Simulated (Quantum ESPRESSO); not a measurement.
# YPO₄: crystal structure

YPO₄ (space group I4₁/amd, No. 141), a = 6.816 Å and c = 5.964 Å. The picture shows the structure after relaxing cell and atoms with LDA in Quantum ESPRESSO.

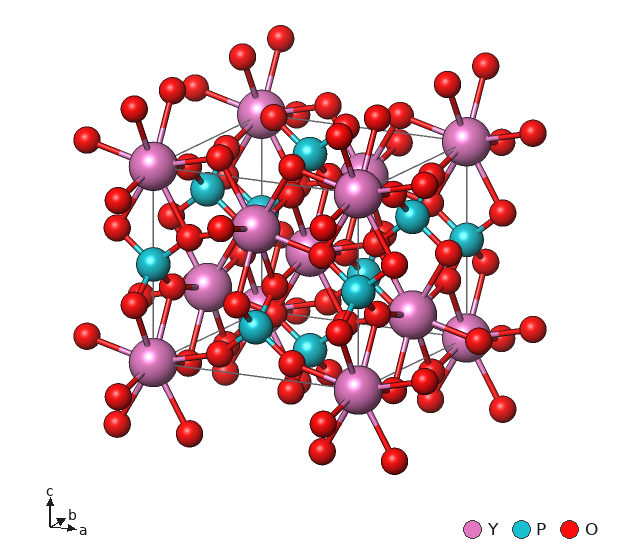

The frame is the conventional cell. Atoms beyond the cell are drawn where they complete the neighbours of those inside.

Around each Y lie eight O, 2.27–2.35 Å away. Around each P lie four O, at the corners of a tetrahedron, 1.54 Å away. No two PO₄ tetrahedra have an atom in common. Each O is bound to one P and two Y. The bonds link all atoms into one three-dimensional net.

With 4 formula units in a cell of 277.1 Å³ the density is 4.41 g/cm³.

Cost of the run (Quantum ESPRESSO's pw.x, cell relaxation, LDA, YPO4, 12 atoms, k-mesh 4×4×4, cutoff 612.3 eV): 2.9 min of wall time on 4 MPI ranks of Arm Neoverse V2, shared host.

[This study's Quantum ESPRESSO runs used version 7.5.]
